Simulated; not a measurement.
# Molecular dynamics of C2H7FSi2 (part 1 of 2)

The run: molecular dynamics of C2H7FSi2. Method and program: RKS PBE-d3bj/6-31G*.

The geometry comes from this level: PBE0-D4/def2-TZVP. Figures and captions count atoms from 1; the log counts them from 0 in places.

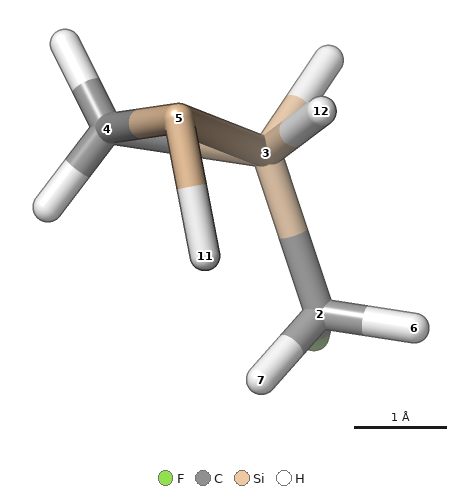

The structure as given in the input (stick view, seen at a tilt; atoms are numbered from 1 in the order of the input). Bond lengths as drawn: C–F 1.39 Å, C–H 1.09 Å, C–Si 1.82 to 1.96 Å, H–Si 1.48 to 1.63 Å and Si–Si 2.50 Å.

### Input file
```yaml
crystal:
  periodic: [false, false, false]
  atoms:
    - {symbol: F, position_ang: [-2.389153, -0.129048, 1.188657]}
    - {symbol: C, position_ang: [-1.429034, 0.658349, 0.561048]}
    - {symbol: Si, position_ang: [0.252917, -0.191980, 0.668163]}
    - {symbol: C, position_ang: [0.810371, -1.208089, -0.739293]}
    - {symbol: Si, position_ang: [1.872246, 0.387183, -1.152850]}
    - {symbol: H, position_ang: [-1.419279, 1.639012, 1.046269]}
    - {symbol: H, position_ang: [-1.715786, 0.797269, -0.485584]}
    - {symbol: H, position_ang: [0.597550, -0.610158, 2.046918]}
    - {symbol: H, position_ang: [1.408800, -2.083468, -0.498881]}
    - {symbol: H, position_ang: [0.039499, -1.434984, -1.472577]}
    - {symbol: H, position_ang: [0.640532, 1.182855, -1.595838]}
    - {symbol: H, position_ang: [1.408237, 0.938059, 0.467968]}
basis:
  gaussian: {orbitals: "6-31G*"}
hamiltonian: {xc: {name: PBE}, dispersion: d3bj}
md: {timestep: 1 fs, n_steps: 50, ensemble: nvt_nose_hoover, temperature: 300, initial_velocities: maxwell_boltzmann, seed: 27}
```

Machine: 4 threads of Arm Neoverse V2, 23 GiB of memory available, shared host.

Command:
```bash
dft run in.yaml --threads 4 --pin off --events-out ev --progress --plain --max-ram 10444MiB
```

### What the program printed
```
Functional definition: PBE
  name "PBE"
  cite "Perdew, Burke & Ernzerhof, Phys. Rev. Lett. 77, 3865 (1996) doi:10.1103/PhysRevLett.77.3865"
  parent pbe
  parameter kappa = 0.804
  parameter beta = 0.06672455060314922
  exchange = pbe_x(kappa = kappa, mu = beta*pi^2/3)
  correlation = pbe_c(beta = beta)
1178 factors; their error is unknown
mean field evaluation 1: about -20634.7746 eV, gradient 6.1e1 eV
mean field evaluation 2: about -20616.4629 eV, gradient 9.2e1 eV
mean field evaluation 4: about -20643.4629 eV, gradient 6.9e0 eV
mean field evaluation 8: about -20643.5969 eV, gradient 1.9e-1 eV
mean field evaluation 16: about -20643.4902 eV, gradient 4.3e-4 eV
mean field -20643.49020054 eV, -758.6342722098 hartree, gradient 4.5e-5 eV, S^2 0.000000; 0 other end points of the search recorded, 0 dependent functions left out
the calculation of the forces begins
reference -20643.49023412 eV, -758.6342734438 hartree; 28, 28 occupied and 69, 69 virtual orbitals, 1178 factors
md step     0: t =     0.00 fs  T =   300.0 K  F+E_penalty+E_count = -20643.78708967 eV  E_kin = 0.387780 eV  conserved = -20643.39930967 eV  (29 SCF iters)
these checks for a lower state are left out or cut short: starts, cluster_reference, orbital_swaps, neighbouring_geometries, increment
1178 factors; their error is unknown
mean field -20643.43038853 eV, -758.6320741589 hartree, gradient 9.5e-6 eV, S^2 0.000000; 0 other end points of the search recorded, 0 dependent functions left out
the calculation of the forces begins
reference -20643.43042208 eV, -758.6320753917 hartree; 28, 28 occupied and 69, 69 virtual orbitals, 1178 factors
md step     1: t =     1.00 fs  T =   257.0 K  F+E_penalty+E_count = -20643.72761026 eV  E_kin = 0.332188 eV  conserved = -20643.39542344 eV  (31 SCF iters, 3 dispersion substeps)
[... from here on the SCF iterations and repeated set-up lines of each step are left out, up to the last step ...]
md step     2: t =     2.00 fs  T =   207.9 K  F+E_penalty+E_count = -20643.65962290 eV  E_kin = 0.268759 eV  conserved = -20643.39087452 eV  (31 SCF iters, 3 dispersion substeps)
md step     3: t =     3.00 fs  T =   197.3 K  F+E_penalty+E_count = -20643.64756173 eV  E_kin = 0.255036 eV  conserved = -20643.39256045 eV  (31 SCF iters, 3 dispersion substeps)
md step     4: t =     4.00 fs  T =   210.7 K  F+E_penalty+E_count = -20643.66916264 eV  E_kin = 0.272356 eV  conserved = -20643.39688286 eV  (31 SCF iters, 3 dispersion substeps)
md step     5: t =     5.00 fs  T =   204.2 K  F+E_penalty+E_count = -20643.66134544 eV  E_kin = 0.264001 eV  conserved = -20643.39747936 eV  (31 SCF iters, 3 dispersion substeps)
md step     6: t =     6.00 fs  T =   167.0 K  F+E_penalty+E_count = -20643.61048655 eV  E_kin = 0.215821 eV  conserved = -20643.39486811 eV  (31 SCF iters, 3 dispersion substeps)
md step     7: t =     7.00 fs  T =   124.6 K  F+E_penalty+E_count = -20643.55293383 eV  E_kin = 0.161077 eV  conserved = -20643.39212930 eV  (31 SCF iters, 3 dispersion substeps)
md step     8: t =     8.00 fs  T =   107.9 K  F+E_penalty+E_count = -20643.53023346 eV  E_kin = 0.139415 eV  conserved = -20643.39116382 eV  (31 SCF iters, 3 dispersion substeps)
md step     9: t =     9.00 fs  T =   127.4 K  F+E_penalty+E_count = -20643.55697964 eV  E_kin = 0.164683 eV  conserved = -20643.39273609 eV  (30 SCF iters, 3 dispersion substeps)
md step    10: t =    10.00 fs  T =   165.0 K  F+E_penalty+E_count = -20643.60872212 eV  E_kin = 0.213263 eV  conserved = -20643.39603674 eV  (31 SCF iters, 3 dispersion substeps)
md step    11: t =    11.00 fs  T =   185.7 K  F+E_penalty+E_count = -20643.63714500 eV  E_kin = 0.240043 eV  conserved = -20643.39786686 eV  (30 SCF iters, 3 dispersion substeps)
md step    12: t =    12.00 fs  T =   174.0 K  F+E_penalty+E_count = -20643.61916308 eV  E_kin = 0.224948 eV  conserved = -20643.39518872 eV  (31 SCF iters, 3 dispersion substeps)
md step    13: t =    13.00 fs  T =   159.2 K  F+E_penalty+E_count = -20643.59598333 eV  E_kin = 0.205845 eV  conserved = -20643.39132464 eV  (31 SCF iters, 3 dispersion substeps)
md step    14: t =    14.00 fs  T =   177.6 K  F+E_penalty+E_count = -20643.62117278 eV  E_kin = 0.229566 eV  conserved = -20643.39302871 eV  (31 SCF iters, 3 dispersion substeps)
md step    15: t =    15.00 fs  T =   213.0 K  F+E_penalty+E_count = -20643.67111741 eV  E_kin = 0.275320 eV  conserved = -20643.39751212 eV  (31 SCF iters, 3 dispersion substeps)
md step    16: t =    16.00 fs  T =   220.8 K  F+E_penalty+E_count = -20643.68134031 eV  E_kin = 0.285384 eV  conserved = -20643.39801463 eV  (31 SCF iters, 3 dispersion substeps)
md step    17: t =    17.00 fs  T =   191.8 K  F+E_penalty+E_count = -20643.64037168 eV  E_kin = 0.247862 eV  conserved = -20643.39490852 eV  (31 SCF iters, 3 dispersion substeps)
md step    18: t =    18.00 fs  T =   156.8 K  F+E_penalty+E_count = -20643.59185381 eV  E_kin = 0.202654 eV  conserved = -20643.39190389 eV  (31 SCF iters, 3 dispersion substeps)
md step    19: t =    19.00 fs  T =   149.2 K  F+E_penalty+E_count = -20643.58118772 eV  E_kin = 0.192893 eV  conserved = -20643.39128565 eV  (31 SCF iters, 3 dispersion substeps)
md step    20: t =    20.00 fs  T =   176.2 K  F+E_penalty+E_count = -20643.61786384 eV  E_kin = 0.227715 eV  conserved = -20643.39346589 eV  (31 SCF iters, 3 dispersion substeps)
md step    21: t =    21.00 fs  T =   212.7 K  F+E_penalty+E_count = -20643.66831730 eV  E_kin = 0.274999 eV  conserved = -20643.39704751 eV  (31 SCF iters, 3 dispersion substeps)
md step    22: t =    22.00 fs  T =   220.4 K  F+E_penalty+E_count = -20643.67951175 eV  E_kin = 0.284933 eV  conserved = -20643.39878409 eV  (30 SCF iters, 3 dispersion substeps)
md step    23: t =    23.00 fs  T =   184.8 K  F+E_penalty+E_count = -20643.62984755 eV  E_kin = 0.238860 eV  conserved = -20643.39565339 eV  (31 SCF iters, 3 dispersion substeps)
md step    24: t =    24.00 fs  T =   141.6 K  F+E_penalty+E_count = -20643.56874334 eV  E_kin = 0.183041 eV  conserved = -20643.39075648 eV  (31 SCF iters, 3 dispersion substeps)
md step    25: t =    25.00 fs  T =   138.7 K  F+E_penalty+E_count = -20643.56564935 eV  E_kin = 0.179330 eV  conserved = -20643.39172656 eV  (32 SCF iters, 3 dispersion substeps)
md step    26: t =    26.00 fs  T =   167.6 K  F+E_penalty+E_count = -20643.60743515 eV  E_kin = 0.216611 eV  conserved = -20643.39663854 eV  (32 SCF iters, 3 dispersion substeps)
md step    27: t =    27.00 fs  T =   179.0 K  F+E_penalty+E_count = -20643.62311229 eV  E_kin = 0.231335 eV  conserved = -20643.39807439 eV  (31 SCF iters, 3 dispersion substeps)
md step    28: t =    28.00 fs  T =   152.9 K  F+E_penalty+E_count = -20643.58650191 eV  E_kin = 0.197659 eV  conserved = -20643.39562061 eV  (31 SCF iters, 3 dispersion substeps)
md step    29: t =    29.00 fs  T =   112.3 K  F+E_penalty+E_count = -20643.53064829 eV  E_kin = 0.145115 eV  conserved = -20643.39271176 eV  (32 SCF iters, 3 dispersion substeps)
md step    30: t =    30.00 fs  T =    89.2 K  F+E_penalty+E_count = -20643.49945914 eV  E_kin = 0.115353 eV  conserved = -20643.39160669 eV  (32 SCF iters, 3 dispersion substeps)
md step    31: t =    31.00 fs  T =    97.0 K  F+E_penalty+E_count = -20643.51038580 eV  E_kin = 0.125332 eV  conserved = -20643.39287039 eV  (32 SCF iters, 3 dispersion substeps)
md step    32: t =    32.00 fs  T =   121.3 K  F+E_penalty+E_count = -20643.54422387 eV  E_kin = 0.156779 eV  conserved = -20643.39565122 eV  (32 SCF iters, 3 dispersion substeps)
md step    33: t =    33.00 fs  T =   132.2 K  F+E_penalty+E_count = -20643.55978545 eV  E_kin = 0.170932 eV  conserved = -20643.39753390 eV  (31 SCF iters, 3 dispersion substeps)
md step    34: t =    34.00 fs  T =   113.7 K  F+E_penalty+E_count = -20643.53318451 eV  E_kin = 0.146934 eV  conserved = -20643.39540972 eV  (32 SCF iters, 3 dispersion substeps)
md step    35: t =    35.00 fs  T =    91.8 K  F+E_penalty+E_count = -20643.49997394 eV  E_kin = 0.118657 eV  conserved = -20643.39089291 eV  (32 SCF iters, 3 dispersion substeps)
md step    36: t =    36.00 fs  T =   110.4 K  F+E_penalty+E_count = -20643.52413442 eV  E_kin = 0.142705 eV  conserved = -20643.39143659 eV  (31 SCF iters, 3 dispersion substeps)
md step    37: t =    37.00 fs  T =   163.5 K  F+E_penalty+E_count = -20643.59728105 eV  E_kin = 0.211305 eV  conserved = -20643.39659051 eV  (31 SCF iters, 3 dispersion substeps)
md step    38: t =    38.00 fs  T =   199.5 K  F+E_penalty+E_count = -20643.64497707 eV  E_kin = 0.257881 eV  conserved = -20643.39853831 eV  (31 SCF iters, 3 dispersion substeps)
md step    39: t =    39.00 fs  T =   193.2 K  F+E_penalty+E_count = -20643.63333644 eV  E_kin = 0.249710 eV  conserved = -20643.39598422 eV  (31 SCF iters, 3 dispersion substeps)
md step    40: t =    40.00 fs  T =   167.3 K  F+E_penalty+E_count = -20643.59567913 eV  E_kin = 0.216234 eV  conserved = -20643.39266223 eV  (31 SCF iters, 3 dispersion substeps)
md step    41: t =    41.00 fs  T =   157.8 K  F+E_penalty+E_count = -20643.58131042 eV  E_kin = 0.204002 eV  conserved = -20643.39132157 eV  (31 SCF iters, 3 dispersion substeps)
md step    42: t =    42.00 fs  T =   180.6 K  F+E_penalty+E_count = -20643.61121426 eV  E_kin = 0.233483 eV  conserved = -20643.39259735 eV  (31 SCF iters, 3 dispersion substeps)
md step    43: t =    43.00 fs  T =   221.1 K  F+E_penalty+E_count = -20643.66572510 eV  E_kin = 0.285858 eV  conserved = -20643.39576772 eV  (31 SCF iters, 3 dispersion substeps)
md step    44: t =    44.00 fs  T =   243.7 K  F+E_penalty+E_count = -20643.69662815 eV  E_kin = 0.315069 eV  conserved = -20643.39867626 eV  (31 SCF iters, 3 dispersion substeps)
md step    45: t =    45.00 fs  T =   220.2 K  F+E_penalty+E_count = -20643.66380752 eV  E_kin = 0.284615 eV  conserved = -20643.39754036 eV  (31 SCF iters, 3 dispersion substeps)
md step    46: t =    46.00 fs  T =   167.3 K  F+E_penalty+E_count = -20643.58909871 eV  E_kin = 0.216258 eV  conserved = -20643.39223208 eV  (31 SCF iters, 3 dispersion substeps)
md step    47: t =    47.00 fs  T =   138.5 K  F+E_penalty+E_count = -20643.54930015 eV  E_kin = 0.179053 eV  conserved = -20643.39048239 eV  (30 SCF iters, 3 dispersion substeps)
md step    48: t =    48.00 fs  T =   151.5 K  F+E_penalty+E_count = -20643.56952504 eV  E_kin = 0.195846 eV  conserved = -20643.39473579 eV  (30 SCF iters, 3 dispersion substeps)
md step    49: t =    49.00 fs  T =   166.1 K  F+E_penalty+E_count = -20643.59033552 eV  E_kin = 0.214761 eV  conserved = -20643.39755570 eV  (30 SCF iters, 3 dispersion substeps)
these checks for a lower state are left out or cut short: starts, cluster_reference, orbital_swaps, neighbouring_geometries, increment
1178 factors; their error is unknown
mean field -20643.25701992 eV, -758.6257029800 hartree, gradient 8.4e-6 eV, S^2 0.000000; 0 other end points of the search recorded, 0 dependent functions left out
the calculation of the forces begins
reference -20643.25705351 eV, -758.6257042141 hartree; 28, 28 occupied and 69, 69 virtual orbitals, 1178 factors
1178 factors; their error is unknown
mean field evaluation 416: about -20634.5750 eV, gradient 6.1e1 eV
mean field -20643.25701992 eV, -758.6257029800 hartree, gradient 1.0e-5 eV, S^2 0.000000; 1 other end points of the search recorded, 0 dependent functions left out
the calculation of the forces begins
reference -20643.25705351 eV, -758.6257042141 hartree; 28, 28 occupied and 69, 69 virtual orbitals, 1178 factors
md step    50: t =    50.00 fs  T =   149.6 K  F+E_penalty+E_count = -20643.56642837 eV  E_kin = 0.193332 eV  conserved = -20643.39601578 eV  (29 SCF iters, 3 dispersion substeps)
```

The run behind this (12 atoms in its input) took 56 s (wall time) on 4 threads of Arm Neoverse V2. The machine was shared with other jobs. The program was a development build.
